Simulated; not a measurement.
**C3H3N: one molecule under many settings**

Aim: run C3H3N under a spread of inputs, and see what each costs and gives.

Computed with an electronic-structure code, Gaussian basis. Level: the settings change from run to run.

**1. The relaxed structure**

The structure was relaxed beforehand with PBE0-D4 in a triple-zeta def2 set.

7 atoms, charge 0, spin multiplicity 1.

Atoms are counted from 1 here; the program's logs count them from 0.

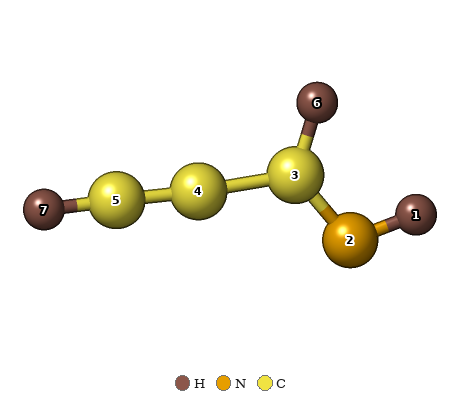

The geometry (hydrogen brown, nitrogen amber, carbon yellow); atoms are numbered from 1 in the order of the file.

**2. BHLYP/def2-mTZVP**

This run has charge -1, multiplicity 2, restricted open-shell orbitals, D3(BJ) with three-body dispersion.

Input file in.yaml:

```yaml
crystal:
  periodic: [false, false, false]
  atoms:
    - {symbol: H, position_ang: [0.839199, -2.013875, 1.206978]}
    - {symbol: N, position_ang: [0.098525, -1.525721, 0.704672]}
    - {symbol: C, position_ang: [0.497713, -0.372679, 0.357088]}
    - {symbol: C, position_ang: [-0.343545, 0.528416, -0.364900]}
    - {symbol: C, position_ang: [-0.996520, 1.333969, -0.971587]}
    - {symbol: H, position_ang: [1.498125, 0.017465, 0.577413]}
    - {symbol: H, position_ang: [-1.593497, 2.032426, -1.509673]}
basis:
  gaussian: {orbitals: def2-mTZVP}
total_charge: -1
magnetization: {spin_polarized: false, initial_magnetization: 1}
hamiltonian: {xc: {name: BHLYP}, dispersion: d3bjatm}
```

Launch:

```
> dft run in.yaml --threads 4 --pin off --events-out ev --progress --plain --max-ram 10444MiB
```

The log of the run:

```text
Functional definition: BHLYP
  name "BHLYP"
  cite "Becke, J. Chem. Phys. 98, 1372 (1993) doi:10.1063/1.464304"
  cite "Becke, Phys. Rev. A 38, 3098 (1988) doi:10.1103/PhysRevA.38.3098"
  cite "Lee, Yang & Parr, Phys. Rev. B 37, 785 (1988) doi:10.1103/PhysRevB.37.785"
  parameter a = 0.5
  exchange = (1 - a)*b88_x + a*exact_x
  correlation = lyp_c
955 factors; their error is unknown
mean field evaluation 1: about -4641.7008 eV, gradient 3.5e1 eV
mean field evaluation 2: about -4641.8534 eV, gradient 3.5e1 eV
mean field evaluation 4: about -4644.5816 eV, gradient 2.4e0 eV
mean field evaluation 8: about -4644.5979 eV, gradient 1.3e-1 eV
mean field evaluation 16: about -4644.6231 eV, gradient 1.1e-4 eV
mean field -4644.62313337 eV, -170.6867519127 hartree, gradient 4.0e-5 eV, S^2 0.750000; 0 other end points of the search recorded, 0 dependent functions left out
reference -4644.62328944 eV, -170.6867576480 hartree; 15, 14 occupied and 70, 71 virtual orbitals, 955 factors
Total energy: -4644.77005957 eV, -170.6921513508 hartree
```

It took 1 s on 4 threads of Arm Neoverse V1, shared host.

**3. wB97X/x2c-TZVPPall**

Set apart from the defaults: high accuracy.

in.yaml: that of step 2 with these lines changed.

```diff
@@ -11,5 +11,5 @@
 basis:
-  gaussian: {orbitals: def2-mTZVP}
-total_charge: -1
-magnetization: {spin_polarized: false, initial_magnetization: 1}
-hamiltonian: {xc: {name: BHLYP}, dispersion: d3bjatm}
+  gaussian: {orbitals: x2c-TZVPPall}
+hamiltonian: {xc: {name: wB97X}}
+accuracy: high
+output: {forces: true}
```

Same command.

The log of the run, shortened:

```text
Functional definition: wB97X
  name "wB97X"
  cite "Chai & Head-Gordon, J. Chem. Phys. 128, 084106 (2008) doi:10.1063/1.2834918"
  cite "Becke, J. Chem. Phys. 107, 8554 (1997) doi:10.1063/1.475007"
[...]
  # The coefficients of nought are those of the uniform gas.
[...]
      + exact_x_lr(omega)
[...]
      + integral(e_c_pw_opposite_spin*poly(b97_u_opposite, 1, cos1, cos2, cos3, cos4))
2746 factors; integrals over basis functions are off by at most 1.2e-8 eV
357 factors; integrals over basis functions are off by at most 1.5e-9 eV
[...]
mean field -4649.44394297 eV, -170.8639133979 hartree, gradient 4.0e-8 eV, S^2 0.000000; 0 other end points of the search recorded, 0 dependent functions left out
[...]
reference -4649.44394015 eV, -170.8639132943 hartree; 14, 14 occupied and 152, 152 virtual orbitals, 2746 factors
Total energy: -4649.44394015 eV, -170.8639132943 hartree
Relativity: scalar
Atom 0 at     0.839199    -2.013875     1.206978 Å, force    -0.081378     0.049892    -0.053268 eV/Å
Atom 1 at     0.098525    -1.525721     0.704672 Å, force     0.152597     0.136603    -0.000409 eV/Å
Atom 2 at     0.497713    -0.372679     0.357088 Å, force     0.252837    -0.350188     0.251605 eV/Å
Atom 3 at    -0.343545     0.528416    -0.364900 Å, force    -0.506690     0.588153    -0.454347 eV/Å
Atom 4 at    -0.996520     1.333969    -0.971587 Å, force     0.255854    -0.345642     0.250704 eV/Å
Atom 5 at     1.498125     0.017465     0.577413 Å, force    -0.081720    -0.072056    -0.000566 eV/Å
Atom 6 at    -1.593497     2.032426    -1.509673 Å, force     0.008500    -0.006761     0.006281 eV/Å
Dipole moment:     0.330156     0.256697     0.016832 e Å
```

Wall time 14 s (4 threads of Arm Neoverse V1, shared host); peak memory 0.82 GiB.

Largest force 0.899 eV/Å, dipole 2.01 D.

**4. SPW92/def2-mTZVPP**

in.yaml: that of step 3 with these lines changed.

```diff
@@ -11,5 +11,4 @@
 basis:
-  gaussian: {orbitals: x2c-TZVPPall}
-hamiltonian: {xc: {name: wB97X}}
-accuracy: high
+  gaussian: {orbitals: def2-mTZVPP}
+hamiltonian: {xc: {name: SPW92}}
 output: {forces: true}
```

The command is unchanged.

The log of the run, shortened:

```text
Functional definition: SPW92
  name "SPW92"
  cite "Dirac, Proc. Camb. Phil. Soc. 26, 376 (1930) doi:10.1017/S0305004100016108"
  cite "Slater, Phys. Rev. 81, 385 (1951) doi:10.1103/PhysRev.81.385"
  cite "Perdew & Wang, Phys. Rev. B 45, 13244 (1992) doi:10.1103/PhysRevB.45.13244"
[...]
880 factors; their error is unknown
[...]
mean field -4607.05523118 eV, -169.3061569718 hartree, gradient 6.1e-5 eV, S^2 0.000000; 0 other end points of the search recorded, 0 dependent functions left out
[...]
reference -4607.05525903 eV, -169.3061579953 hartree; 14, 14 occupied and 82, 82 virtual orbitals, 880 factors
Total energy: -4607.05525903 eV, -169.3061579953 hartree
Atom 0 at     0.839199    -2.013875     1.206978 Å, force     0.331347    -0.280755     0.252209 eV/Å
Atom 1 at     0.098525    -1.525721     0.704672 Å, force    -0.425354    -0.065582    -0.137750 eV/Å
Atom 2 at     0.497713    -0.372679     0.357088 Å, force    -0.511612     0.450220    -0.396422 eV/Å
Atom 3 at    -0.343545     0.528416    -0.364900 Å, force     0.654861    -0.801777     0.606090 eV/Å
Atom 4 at    -0.996520     1.333969    -0.971587 Å, force    -0.204517     0.278312    -0.201463 eV/Å
Atom 5 at     1.498125     0.017465     0.577413 Å, force     0.385174     0.153166     0.083433 eV/Å
Atom 6 at    -1.593497     2.032426    -1.509673 Å, force    -0.229900     0.266417    -0.206097 eV/Å
Dipole moment:     0.310507     0.263871     0.006026 e Å
```

Run time: 0.45 s. Hardware: 4 threads of Arm Neoverse V1, shared host.

Largest force 1.200 eV/Å, dipole 1.96 D.

**5. PBEsol/aug-pcseg-2**

Set apart from the defaults: D3(BJ) dispersion, the search for lower states set to off.

in.yaml: that of step 4 with these lines changed.

```diff
@@ -11,4 +11,5 @@
 basis:
-  gaussian: {orbitals: def2-mTZVPP}
-hamiltonian: {xc: {name: SPW92}}
+  gaussian: {orbitals: aug-pcseg-2}
+hamiltonian: {xc: {name: PBEsol}, dispersion: d3bj}
+scf: {lower_state_search: off}
 output: {forces: true}
```

Launched as before.

The log of the run, shortened:

```text
Functional definition: PBEsol
  name "PBEsol"
  cite "Perdew et al., Phys. Rev. Lett. 100, 136406 (2008) doi:10.1103/PhysRevLett.100.136406"
  cite "Perdew, Burke & Ernzerhof, Phys. Rev. Lett. 77, 3865 (1996) doi:10.1103/PhysRevLett.77.3865"
  parent pbesol
[...]
971 factors; their error is unknown
[...]
mean field -4623.75520354 eV, -169.9198696361 hartree, gradient 3.2e-6 eV, S^2 0.000000; 0 other end points of the search recorded, 0 dependent functions left out
[...]
reference -4623.75526159 eV, -169.9198717695 hartree; 14, 14 occupied and 239, 239 virtual orbitals, 971 factors
Total energy: -4623.79532392 eV, -169.9213440329 hartree
Atom 0 at     0.839199    -2.013875     1.206978 Å, force     0.305392    -0.244972     0.226452 eV/Å
Atom 1 at     0.098525    -1.525721     0.704672 Å, force    -0.539088    -0.526010     0.018877 eV/Å
Atom 2 at     0.497713    -0.372679     0.357088 Å, force    -0.164131     0.633906    -0.340929 eV/Å
Atom 3 at    -0.343545     0.528416    -0.364900 Å, force     0.664089    -0.785891     0.602739 eV/Å
Atom 4 at    -0.996520     1.333969    -0.971587 Å, force    -0.417264     0.529401    -0.394164 eV/Å
Atom 5 at     1.498125     0.017465     0.577413 Å, force     0.351961     0.157612     0.068521 eV/Å
Atom 6 at    -1.593497     2.032426    -1.509673 Å, force    -0.200959     0.235954    -0.181495 eV/Å
Dipole moment:     0.298026     0.259648     0.002997 e Å
Checks for a lower state left out: stability, starts, cluster_reference, orbital_swaps, neighbouring_geometries, increment
```

Wall time 1.6 s (4 threads of Arm Neoverse V1, shared host).

Largest force 1.192 eV/Å, dipole 1.90 D.

**6. PBEsol/cc-pVDZ**

Options: density fitting with def2-universal-jkfit.

in.yaml: that of step 5 with these lines changed.

```diff
@@ -11,5 +11,4 @@
 basis:
-  gaussian: {orbitals: aug-pcseg-2}
-hamiltonian: {xc: {name: PBEsol}, dispersion: d3bj}
-scf: {lower_state_search: off}
+  gaussian: {orbitals: cc-pVDZ, fitting: {mean_field: def2-universal-jkfit}}
+hamiltonian: {xc: {name: PBEsol}}
 output: {forces: true}
```

The command is unchanged.

The log of the run, shortened:

```text
Functional definition: PBEsol
  name "PBEsol"
  cite "Perdew et al., Phys. Rev. Lett. 100, 136406 (2008) doi:10.1103/PhysRevLett.100.136406"
  cite "Perdew, Burke & Ernzerhof, Phys. Rev. Lett. 77, 3865 (1996) doi:10.1103/PhysRevLett.77.3865"
  parent pbesol
[...]
356 factors; integrals over basis functions are off by at most 2.3e-1 eV
[...]
mean field -4622.05248048 eV, -169.8572957179 hartree, gradient 1.6e-5 eV, S^2 0.000000; 0 other end points of the search recorded, 0 dependent functions left out
[...]
reference -4622.05250640 eV, -169.8572966705 hartree; 14, 14 occupied and 57, 57 virtual orbitals, 356 factors
Total energy: -4622.05250640 eV, -169.8572966705 hartree
Atom 0 at     0.839199    -2.013875     1.206978 Å, force     0.609954    -0.336917     0.385512 eV/Å
Atom 1 at     0.098525    -1.525721     0.704672 Å, force    -1.141852    -0.877327    -0.063082 eV/Å
Atom 2 at     0.497713    -0.372679     0.357088 Å, force    -0.009426     0.684566    -0.302647 eV/Å
Atom 3 at    -0.343545     0.528416    -0.364900 Å, force     1.283210    -1.569709     1.186718 eV/Å
Atom 4 at    -0.996520     1.333969    -0.971587 Å, force    -1.007872     1.267467    -0.947025 eV/Å
Atom 5 at     1.498125     0.017465     0.577413 Å, force     0.663559     0.366266     0.099093 eV/Å
Atom 6 at    -1.593497     2.032426    -1.509673 Å, force    -0.397573     0.465655    -0.358570 eV/Å
Dipole moment:     0.277700     0.212396     0.015690 e Å
```

It took 0.45 s on 4 threads of Arm Neoverse V1, shared host.

Largest force 2.349 eV/Å, dipole 1.68 D.

**7. B97M-V/aug-cc-pVTZ**

Options: charge +1, multiplicity 2, restricted open-shell orbitals, atoms shaken by 0.08 Å, a point charge of 2.00 e beside it, relativity set to scalar.

Input file in.yaml:

```yaml
crystal:
  periodic: [false, false, false]
  atoms:
    - {symbol: H, position_ang: [0.866367, -1.967210, 1.352903]}
    - {symbol: N, position_ang: [0.000486, -1.615971, 0.718194]}
    - {symbol: C, position_ang: [0.363057, -0.378996, 0.255710]}
    - {symbol: C, position_ang: [-0.354656, 0.710432, -0.472608]}
    - {symbol: C, position_ang: [-0.992378, 1.326196, -0.954562]}
    - {symbol: H, position_ang: [1.283714, -0.012625, 0.534230]}
    - {symbol: H, position_ang: [-1.449250, 1.985945, -1.653797]}
basis:
  gaussian: {orbitals: aug-cc-pVTZ, point_charges: [{charge: 2.00, position_ang: [5.188, 0.074, 0.954]}]}
total_charge: 1
magnetization: {spin_polarized: false, initial_magnetization: 1}
hamiltonian: {xc: {name: B97M-V}, pseudopotentials: {relativity: scalar}}
output: {forces: true}
```

Launched as before.

The log of the run, shortened:

```text
Functional definition: B97M-V
  name "B97M-V"
  cite "Mardirossian & Head-Gordon, J. Chem. Phys. 142, 074111 (2015) doi:10.1063/1.4907719"
  cite "Becke, J. Chem. Phys. 107, 8554 (1997) doi:10.1063/1.475007"
  cite "Vydrov & Van Voorhis, J. Chem. Phys. 133, 244103 (2010) doi:10.1063/1.3521275"
  # Of w^i u^j: cxij and so on, Table III.
[...]
  gx(w, u) = cx00 + cx01*u + cx02*u^2 + (cx10 + cx11*u)*w
  gss(w, u) = css00 + css02*u^2 + css10*w + (css32*w^3 + css42*w^4)*u^2
  gos(w, u) = cos00 + cos01*u + cos03*u^3 + cos10*w + cos32*w^3*u^2
[...]
      + integral(e_c_pw_mod_opposite_spin*gos(b97_w_opposite, b97_u_opposite)) + vv10(b, c)
988 factors; their error is unknown
[...]
mean field -4630.59642206 eV, -170.1712797797 hartree, gradient 1.6e-5 eV, S^2 0.750000; 8 other end points of the search recorded, 0 dependent functions left out
[...]
reference -4630.59649863 eV, -170.1712825934 hartree; 14, 13 occupied and 239, 240 virtual orbitals, 988 factors
Total energy: -4630.59649863 eV, -170.1712825934 hartree
Relativity: scalar
Atom 0 at     0.866367    -1.967210     1.352903 Å, force    -3.359651     0.185945    -0.855736 eV/Å
Atom 1 at     0.000486    -1.615971     0.718194 Å, force     4.830032     3.686312    -0.741496 eV/Å
Atom 2 at     0.363057    -0.378996     0.255710 Å, force    -5.586960    -0.565251    -0.617704 eV/Å
Atom 3 at    -0.354656     0.710432    -0.472608 Å, force    24.022199   -27.309002    20.740270 eV/Å
Atom 4 at    -0.992378     1.326196    -0.954562 Å, force   -22.876788    23.912038   -19.442942 eV/Å
Atom 5 at     1.283714    -0.012625     0.534230 Å, force     2.585905    -0.007681     0.374398 eV/Å
Atom 6 at    -1.449250     1.985945    -1.653797 Å, force    -0.556149    -0.025775     0.466057 eV/Å
Dipole moment:     0.029986     0.040710     0.101177 e Å
```

It took 59 s on 4 threads of Arm Neoverse V1, shared host; peak memory 1.1 GiB.

Largest force 41.869 eV/Å.

**8. BLYP/x2c-TZVPPall**

Set apart from the defaults: D3(BJ) dispersion, relativity set to none, the search for lower states set to full.

Input file in.yaml:

```yaml
crystal:
  periodic: [false, false, false]
  atoms:
    - {symbol: H, position_ang: [0.839199, -2.013875, 1.206978]}
    - {symbol: N, position_ang: [0.098525, -1.525721, 0.704672]}
    - {symbol: C, position_ang: [0.497713, -0.372679, 0.357088]}
    - {symbol: C, position_ang: [-0.343545, 0.528416, -0.364900]}
    - {symbol: C, position_ang: [-0.996520, 1.333969, -0.971587]}
    - {symbol: H, position_ang: [1.498125, 0.017465, 0.577413]}
    - {symbol: H, position_ang: [-1.593497, 2.032426, -1.509673]}
basis:
  gaussian: {orbitals: x2c-TZVPPall}
hamiltonian: {xc: {name: BLYP}, dispersion: d3bj, pseudopotentials: {relativity: none}}
scf: {lower_state_search: full}
```

Same command.

The log of the run, shortened:

```text
Functional definition: BLYP
  name "BLYP"
  cite "Becke, Phys. Rev. A 38, 3098 (1988) doi:10.1103/PhysRevA.38.3098"
  cite "Lee, Yang & Parr, Phys. Rev. B 37, 785 (1988) doi:10.1103/PhysRevB.37.785"
[...]
872 factors; their error is unknown
[...]
mean field -4647.43454215 eV, -170.7900692796 hartree, gradient 8.0e-5 eV, S^2 0.000000; 0 other end points of the search recorded, 0 dependent functions left out
reference -4647.43484991 eV, -170.7900805895 hartree; 14, 14 occupied and 152, 152 virtual orbitals, 872 factors
WARN: the results are in doubt because the basis set is contracted for relativity, which is off
Total energy: -4647.67016609 eV, -170.7987282996 hartree
In doubt: the basis set is contracted for relativity, which is off
```

It took 0.95 s on 4 threads of Arm Neoverse V1, shared host.

**9. BHLYP/cc-pVTZ**

Options: atoms shaken by 0.15 Å.

Input file in.yaml:

```yaml
crystal:
  periodic: [false, false, false]
  atoms:
    - {symbol: H, position_ang: [0.862321, -2.035902, 1.049304]}
    - {symbol: N, position_ang: [0.107296, -1.507052, 0.728968]}
    - {symbol: C, position_ang: [0.528045, -0.155902, 0.525749]}
    - {symbol: C, position_ang: [-0.517460, 0.382830, -0.157158]}
    - {symbol: C, position_ang: [-1.135901, 1.066654, -0.619933]}
    - {symbol: H, position_ang: [1.304114, -0.029453, 0.554333]}
    - {symbol: H, position_ang: [-1.374068, 1.778637, -1.785163]}
basis:
  gaussian: {orbitals: cc-pVTZ}
hamiltonian: {xc: {name: BHLYP}}
output: {forces: true}
```

The command is unchanged.

The log of the run, shortened:

```text
Functional definition: BHLYP
  name "BHLYP"
  cite "Becke, J. Chem. Phys. 98, 1372 (1993) doi:10.1063/1.464304"
  cite "Becke, Phys. Rev. A 38, 3098 (1988) doi:10.1103/PhysRevA.38.3098"
  cite "Lee, Yang & Parr, Phys. Rev. B 37, 785 (1988) doi:10.1103/PhysRevB.37.785"
[...]
972 factors; their error is unknown
[...]
mean field -4637.63975167 eV, -170.4301173686 hartree, gradient 3.8e-5 eV, S^2 0.000000; 0 other end points of the search recorded, 0 dependent functions left out
[...]
reference -4637.63989752 eV, -170.4301227288 hartree; 14, 14 occupied and 148, 148 virtual orbitals, 972 factors
Total energy: -4637.63989752 eV, -170.4301227288 hartree
Atom 0 at     0.862321    -2.035902     1.049304 Å, force     1.568712    -0.931069     0.791552 eV/Å
Atom 1 at     0.107296    -1.507052     0.728968 Å, force     1.233397     6.385682    -0.535441 eV/Å
Atom 2 at     0.528045    -0.155902     0.525749 Å, force   -27.368522   -15.221573    -0.414859 eV/Å
Atom 3 at    -0.517460     0.382830    -0.157158 Å, force    17.153768   -14.914383    13.497190 eV/Å
Atom 4 at    -1.135901     1.066654    -0.619933 Å, force   -18.287233    21.749885   -19.874781 eV/Å
Atom 5 at     1.304114    -0.029453     0.554333 Å, force    25.518522     5.607388     1.345313 eV/Å
Atom 6 at    -1.374068     1.778637    -1.785163 Å, force     0.181356    -2.675931     5.191025 eV/Å
Dipole moment:     0.478721     0.253061    -0.136567 e Å
```

Wall time 1.4 s (4 threads of Arm Neoverse V1, shared host); peak memory 0.28 GiB.

Largest force 34.677 eV/Å, dipole 2.68 D.

**10. r2SCANh/cc-pVTZ-DK**

This run has atoms shaken by 0.15 Å.

Input file in.yaml:

```yaml
crystal:
  periodic: [false, false, false]
  atoms:
    - {symbol: H, position_ang: [1.032061, -1.899984, 1.159461]}
    - {symbol: N, position_ang: [0.072163, -1.276637, 0.767527]}
    - {symbol: C, position_ang: [0.368879, -0.425706, 0.324505]}
    - {symbol: C, position_ang: [-0.407090, 0.340813, -0.032905]}
    - {symbol: C, position_ang: [-1.174535, 1.288317, -1.168391]}
    - {symbol: H, position_ang: [1.449555, 0.275661, 0.427565]}
    - {symbol: H, position_ang: [-1.414899, 2.175491, -1.654945]}
basis:
  gaussian: {orbitals: cc-pVTZ-DK}
hamiltonian: {xc: {name: r2SCANh}}
output: {forces: true}
```

Launched as before.

The log of the run, shortened:

```text
Functional definition: r2SCANh
  name "r2SCANh"
  cite "Bursch, Neugebauer, Ehlert & Grimme, J. Chem. Phys. 156, 134105 (2022) doi:10.1063/5.0086040"
  cite "Furness, Kaplan, Ning, Perdew & Sun, J. Phys. Chem. Lett. 11, 8208 (2020) doi:10.1021/acs.jpclett.0c02405"
  cite "Furness, Kaplan, Ning, Perdew & Sun, J. Phys. Chem. Lett. 11, 9248 (2020) doi:10.1021/acs.jpclett.0c03077"
  parent r2scan
[...]
853 factors; their error is unknown
[...]
mean field -4634.18433044 eV, -170.3031329809 hartree, gradient 6.1e-5 eV, S^2 0.000000; 0 other end points of the search recorded, 0 dependent functions left out
[...]
reference -4634.18433914 eV, -170.3031333004 hartree; 14, 14 occupied and 148, 148 virtual orbitals, 853 factors
Total energy: -4634.18433914 eV, -170.3031333004 hartree
Relativity: scalar
Atom 0 at     1.032061    -1.899984     1.159461 Å, force    -3.571179     1.446128    -0.856012 eV/Å
Atom 1 at     0.072163    -1.276637     0.767527 Å, force    -6.072117   -41.906624    20.854391 eV/Å
Atom 2 at     0.368879    -0.425706     0.324505 Å, force    25.184669    24.338489   -10.724896 eV/Å
Atom 3 at    -0.407090     0.340813    -0.032905 Å, force   -20.309849    25.589208   -17.462673 eV/Å
Atom 4 at    -1.174535     1.288317    -1.168391 Å, force     6.118752    -9.518027     8.872966 eV/Å
Atom 5 at     1.449555     0.275661     0.427565 Å, force    -1.034983    -1.511967    -0.471343 eV/Å
Atom 6 at    -1.414899     2.175491    -1.654945 Å, force    -0.315295     1.562793    -0.212432 eV/Å
Dipole moment:     0.379339     0.109080    -0.031191 e Å
```

It took 2.5 s on 4 threads of Arm Neoverse V1, shared host; peak memory 0.29 GiB.

Largest force 47.201 eV/Å, dipole 1.90 D.

**11. The runs in one table**

| level | charge | multiplicity | geometry | functions | energy (eV) | time |
| --- | --- | --- | --- | --- | --- | --- |
| BHLYP/def2-mTZVP | -1 | 2 | relaxed | 85 | -4644.770 | 1 s |
| wB97X/x2c-TZVPPall | 0 | 1 | relaxed | 166 | -4649.444 | 14 s |
| SPW92/def2-mTZVPP | 0 | 1 | relaxed | 96 | -4607.055 | 0.45 s |
| PBEsol/aug-pcseg-2 | 0 | 1 | relaxed | 253 | -4623.795 | 1.6 s |
| PBEsol/cc-pVDZ | 0 | 1 | relaxed | 71 | -4622.053 | 0.45 s |
| B97M-V/aug-cc-pVTZ | 1 | 2 | shaken, point charge | 253 | -4630.596 | 59 s |
| BLYP/x2c-TZVPPall | 0 | 1 | relaxed | 166 | -4647.670 | 0.95 s |
| BHLYP/cc-pVTZ | 0 | 1 | shaken | 162 | -4637.640 | 1.4 s |
| r2SCANh/cc-pVTZ-DK | 0 | 1 | shaken | 162 | -4634.184 | 2.5 s |

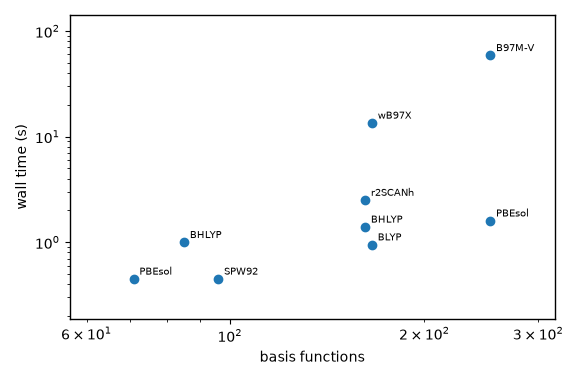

Wall time against the number of basis functions (shared host).

**12. Results**

```
                                         quantity                      value
                                             runs                          9
                                         quickest  SPW92/def2-mTZVPP, 0.45 s
                                          slowest   B97M-V/aug-cc-pVTZ, 59 s
spread of total energies, same state and geometry                    42.4 eV
                  dipole, same state and geometry             1.68 to 2.01 D
```

Run time spans a factor of 131, from SPW92/def2-mTZVPP to B97M-V/aug-cc-pVTZ. The jobs differ in tasks and options as well as level. The totals spread over 42 eV; they can't be compared across methods or bases. At the PBE0-D4/def2-TZVP geometry and in the same state, runs without warnings or point charges leave forces up to 2.35 eV/Å (PBEsol/cc-pVDZ), against 47.2 eV/Å where the atoms were moved. At that geometry and state the dipole changes by 20 % between the lowest and highest value.
